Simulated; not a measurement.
# Sb_N in AlN (F-43m), charge 0, part 2 of 2

How does the lattice of AlN (F-43m) respond to Sb_N at charge 0, and which states lie at the filling edge? The model is a cell of 54 host atoms with 1 N taken out and 1 Sb put in.

Plane-wave PAW DFT, r2SCAN; relaxation and single points of a defect supercell.

So far: The starting structure; Relaxation, r2SCAN.

## (3) Single point

Level of this step: plane-wave PAW DFT, r2SCAN; single point of a neutral defect supercell on the structure relaxed with r2SCAN; PAW set soft_1.

The relaxed structure is kept and the sampling changed to a 2×2×2 shifted mesh. This run also reports how far each state near the gap is spread.

The sampling is now a 2×2×2 shifted mesh.

Input file q0.point/input.yaml:

```yaml
crystal:
  checkpoint: "../q0.relax.run"
  host: checkpoint
basis:
  ecutwfc: 500
  xc_grid: 2
hamiltonian:
  xc: r2scan
  pseudopotentials: { kind: paw, paw: { folder: soft_1 } }
kpoints:
  mp_grid: { grid: [2, 2, 2], shift: [0.5, 0.5, 0.5] }
scf:
  occupations: { method: fermi_dirac, width: 0.01 }
  max_iter: 80
output:
  forces: true
  eigenvalues: true
  charged_corrections:
    epsilon: 4.64
    static_epsilon: 8.51
    defect_position: [0.416667, 0.416667, 0.416667]
  eigenstates: { localisation: true }
  populations: true
  band_densities: [{ bands: [v1, v1] }, { bands: [c1, c1] }]
  write_density: true
  write_potential: true
  volumetric_format: npy
  elf: true
checkpoint:
  read: "../q0.relax.run"
  write: "../q0.point.run"
  compress: false
  write_wavefunctions: false
  write_every: 100000
```

On the command line:

```
$ dft run input.yaml --threads 4 --pin off --max-ram 7536MiB --backend cpu --events-out ev --progress --plain --runs-dir out
```

Numbers of over 12 decimals in the logs are rounded to 6 here.

Log:

```text
[...]
crystal.checkpoint: the structure is that of <dir>, a `relax` run, at its step 7: its result, under r2scan at a charge of 0 e; 54 atoms read, 0 with a starting moment; crystal.structure_sha256 for this input is
[...]
Crystal: 54 atoms, lattice volume = 563.102 Å³
Basis set: ecut = 500 eV, 14331 PW (Γ), exchange–correlation on 144×144×144 points (8 copies of the dense FFT grid, shifted against one another)
Bands: 167, of which v1, the nominal top of the filled ones, is band 113 counted from 1 (112 counted from 0)
Symmetry: 1 space group operations
[...]
k-points: 4 of 8 (time reversal used)
[...]
Stability of the state it starts from, as read at its close in the unpolarized treatment: not read negative (Ritz values of 1 − χ₀K, real part plus size of imaginary part, from 0.95 to 1.5, by its mixing steps under no symmetry)
[...]
SCF iter   7: F=-31171.404548 eV  HF=-31171.404548 eV  |F-HF|=3.04e-9  |Δ(HF+E_count)|=   4.35e-8  Δρ=1.42e-6  dr2=8.93e-9  dr2_τ=8.52e-10  ethr=4.42e-11  ⟨swp⟩=20.5  Hψ=5303  notcnv=0
SCF 1 converged in 7 iterations: F = -31171.404548 eV  dr2 = 8.93e-9
[...]
SCF converged after 7 iterations
Free energy (F): -31171.404548 eV
[...]
Internal energy: -31171.404548 eV  (E = F + TS)
E sigma→0 (E₀):  -31171.404548 eV
Fermi energy:    10.226970 eV
[...]
--- Forces (eV/Å), atoms counted from 1 ---
  atom   1  Al     0.04038960     0.04366656     0.04167787
  atom   2  N     -0.02900815    -0.01571128    -0.02032743
  [... 7 atoms left out ...]
  atom  10  N      0.00982820    -0.04401904    -0.04432849
  [... 1 atom left out ...]
  atom  12  N     -0.07201668    -0.11265157    -0.01698312
  [... 3 atoms left out ...]
  atom  16  N     -0.06346990    -0.01364961    -0.11708035
  [... 9 atoms left out ...]
  atom  26  N     -0.04295012    -0.04422334     0.00930516
  atom  27  Al    -0.01201633    -0.01568932    -0.01447077
  atom  28  Sb    -0.02160976    -0.02258750    -0.01960448
  atom  29  Al     0.10190508     0.08496049    -0.01490481
  [... 2 atoms left out ...]
  atom  32  N     -0.11995014    -0.00979147    -0.06270971
  atom  33  Al     0.10862789    -0.03183970     0.10069676
  [... 11 atoms left out ...]
  atom  45  Al     0.00108650     0.08584176     0.09216791
  [... 9 atoms left out ...]
  max |Σ_I F_I| component: 4.07e-3 eV/Å
--- Band table (eV) ---
[...]
[... further k-points left out ...]
--- Löwdin populations: 54 sites ---
  site symbol       q [e]
     0     Al      1.8845
     1      N      6.0364
  [... 7 atoms left out ...]
     9      N      6.0594
  [... 1 atom left out ...]
    11      N      6.0597
  [... 3 atoms left out ...]
    15      N      6.0598
  [... 9 atoms left out ...]
    25      N      6.0594
    26     Al      2.0935
    27     Sb     15.1725
    28     Al      2.0957
  [... 2 atoms left out ...]
    31      N      6.0598
    32     Al      2.0961
  [... 11 atoms left out ...]
    44     Al      2.0953
  [... 9 atoms left out ...]
  spilling = 0.007906 (of n_electrons = 226.000000)
--- Band densities, each state counted as filled ---
  window                                       electrons  max residual (eV)  cut levels
  bands: [v1, v1]                               2.000000             1.0e-9           1
  bands: [c1, c1]                               2.000000             2.2e-4           0
```

Elapsed: 41 s, on 4 threads of Arm Neoverse V2, shared host; peak memory 2.6 GiB; 2.6 min of CPU time.

Under r2SCAN at a 2×2×2 shifted mesh the largest force component on this structure is 0.14 eV/Å, so it isn't at rest in these settings.

From eigenstates.tsv, first k-point; energies on the run's zero. The participation number counts the atoms that a state is spread over, of 54; bands count from 0.

```csv
spin,band,energy (eV),occupation,participation,largest share on,share
both,107,6.816,2.00,26.9,N54,0.08
both,108,7.003,2.00,21.9,N36,0.10
both,109,7.004,2.00,21.8,N48,0.10
both,110,8.847,2.00,6.3,Sb28,0.34
both,111,9.171,2.00,6.4,Sb28,0.34
both,112,9.171,2.00,6.4,Sb28,0.34
both,113,11.675,0.00,37.9,Al27,0.07
both,114,11.990,0.00,35.2,Al45,0.07
both,115,11.993,0.00,35.5,Al33,0.08
both,116,12.339,0.00,32.3,Al27,0.09
both,117,12.925,0.00,44.7,Al29,0.05
```

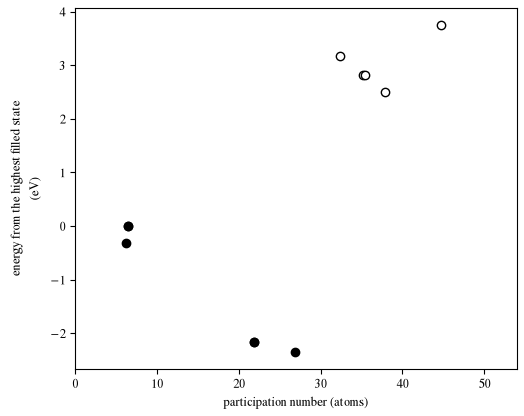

States next to the filling edge at the first k-point: energy against spread. Filled marks are occupied, open marks empty.

Under r2SCAN at the first k-point of a 2×2×2 shifted mesh, the highest filled state is spread over 6 of 54 atoms, and the lowest empty one, 2.50 eV above it, is spread over 38 of 54 atoms.

Valence electrons by atom (Löwdin), nearest atoms first, with the excess over far atoms of the same element, which can also hold differences between inequivalent host sites (the log counts sites from 0):

```csv
atom,distance from the centre (Å),electrons,excess
Sb28,0.01,15.172,-
Al33,2.28,2.096,0.202
Al29,2.29,2.096,0.201
Al27,2.29,2.093,0.199
Al45,2.30,2.095,0.201
N10,3.17,6.059,0.015
N16,3.17,6.060,0.015
N26,3.17,6.059,0.015
```

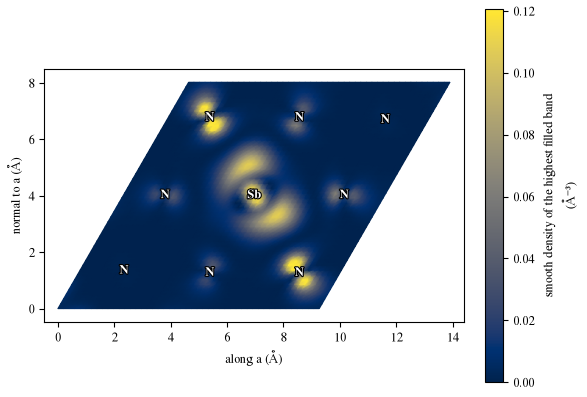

Smooth density of the highest filled band in the ac plane at fractional y = 0.417, through the centre, with atoms of N and Sb within 0.45 Å of it.

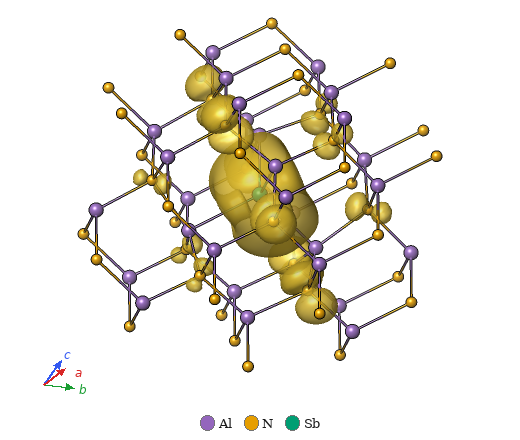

Surface of smooth density of the highest filled band = 0.018 Å⁻³, which holds about 70 % of the integral of its size. Atoms within 5.5 Å of the centre are drawn.

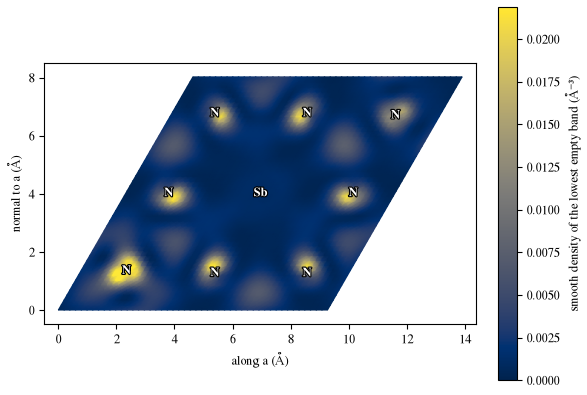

Smooth density of the lowest empty band in the ac plane at fractional y = 0.417, through the centre, with atoms of N and Sb within 0.45 Å of it.

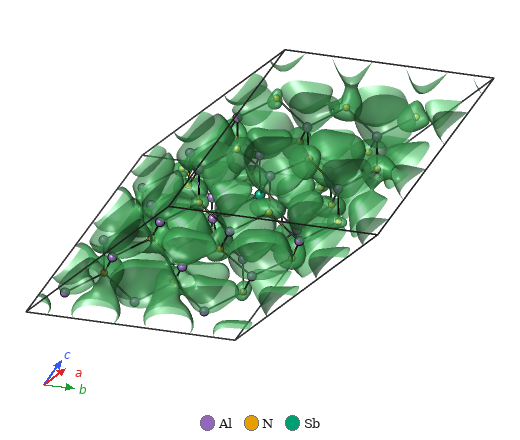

Surface of smooth density of the lowest empty band = 0.0035 Å⁻³, which holds about 70 % of the integral of its size.

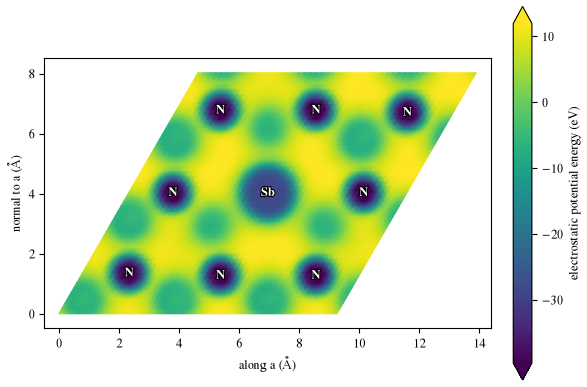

Electrostatic potential energy in the ac plane at fractional y = 0.417, through the centre, with atoms of N and Sb within 0.45 Å of it. With pseudopotentials it is smooth inside the atoms' cores, unlike the true potential.

From the caveats of place-levels on the r2SCAN run of this state at a 2×2×2 shifted mesh, each cut to its opening words:

- charge 0: its alignment with the host at atomic sites is doubtful: the mean over the far sites moves by +0.2277 eV from their farther parts to their nearer, more than [...]

## (4) Summary of results

```yaml
charge: 0
total_moment: none, the run has no spin polarisation
energy_gained_in_the_first_finished_relaxation_of_this_state_as_set_up: 15.41 eV, from the randomly displaced start
largest_displacement_from_the_ideal_sites: 0.40 Å
neighbours_of_sb28: Al 2.29, Al 2.29, Al 2.29, Al 2.29, N 3.17, N 3.17, N 3.17, N 3.17, N 3.18, N 3.18, N 3.18, N 3.18, N 3.18, N 3.18 Å
move_of_sb28_off_its_site: 0.01 Å
highest_filled_state_at_the_first_k_point: spread over 6 of 54 atoms
lowest_empty_state_at_the_first_k_point: 2.50 eV above it, spread over 38 of 54 atoms
```

**Reading.** At charge 0 the cell relaxes by 15.41 eV from its start (a figure that depends in part on that start) in its first finished relaxation; after the last one (r2SCAN) atoms stand up to 0.40 Å from the ideal sites; at the first k-point the highest filled state is spread over 6 of 54 atoms and the lowest empty one lies 2.50 eV above it. place-levels (r2SCAN) holds charge 0 at 0 μB, and puts (+1/0) at 1.64 eV and (0/−1) at 4.08 eV above the valence top, with a gap of 3.92 eV. The energy fell by 15.409 eV from the randomly displaced start; against the sites as typed, Al45 ends farthest off, by 0.40 Å. Limits: r2SCAN makes the gap too small and tends to spread out bound carriers; spin–orbit coupling, which can matter with heavy atoms, is left out; force components of up to 0.14 eV/Å remain in a run at the final settings.

[Logs are printed without paths, hosts, clocks, repeated set-up lines and the standing remarks that a program may print on its own settings, such as how far it seeks lower states.]

[Hosts, paths, dates, database ids (printed as entryN), source tags and the programs' standing remarks are cut or masked in the printed files.]

[A defect's name tells the site on which it was built; relaxed atoms can leave that site.]

[For some hosts the program warned that the k-mesh of the response run may be too coarse for force constants and the static dielectric constant; such warnings are not shown here.]
